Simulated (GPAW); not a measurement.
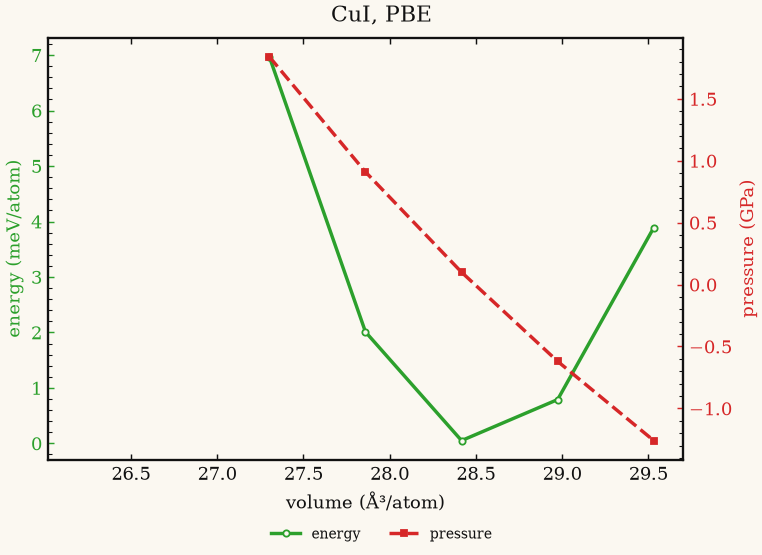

The picture above shows the energy and pressure against volume for CuI, space group F-43m (No. 216).

Cell as given: a = 4.287 Å, b = 4.287 Å, c = 4.287 Å, α = 60.00°, β = 60.00°, γ = 60.00°; 2 atoms.

Computed with GPAW 26.7.0: PAW DFT in plane waves, on a grid or in atomic orbitals, no spin polarisation; energies at scaled volumes of the given cell, shape and fractions fixed, counted from the fit's minimum, third-order Birch-Murnaghan fit. Level: PBE.

k mesh 6×6×6; occupations Fermi–Dirac; smearing width 0.05 eV; potentials PAW data sets made by gpaw setup for the functional; wave cutoff 600 eV; program settings basis pw.

The points at volume 26.19 Å³/atom and 26.75 Å³/atom are left out of the plot. What values does the calculation give there?

| volume (Å³/atom) | energy (meV/atom) | pressure (GPa) |
| --- | --- | --- |
| 26.19 | 27.60 | 4.05 |
| 26.75 | 15.36 | 2.88 |

Cost: a run of the PBE equation of state behind this (2 atoms in its input) took 61 s of wall time on one thread of Arm Neoverse V2. The host was shared with other jobs.
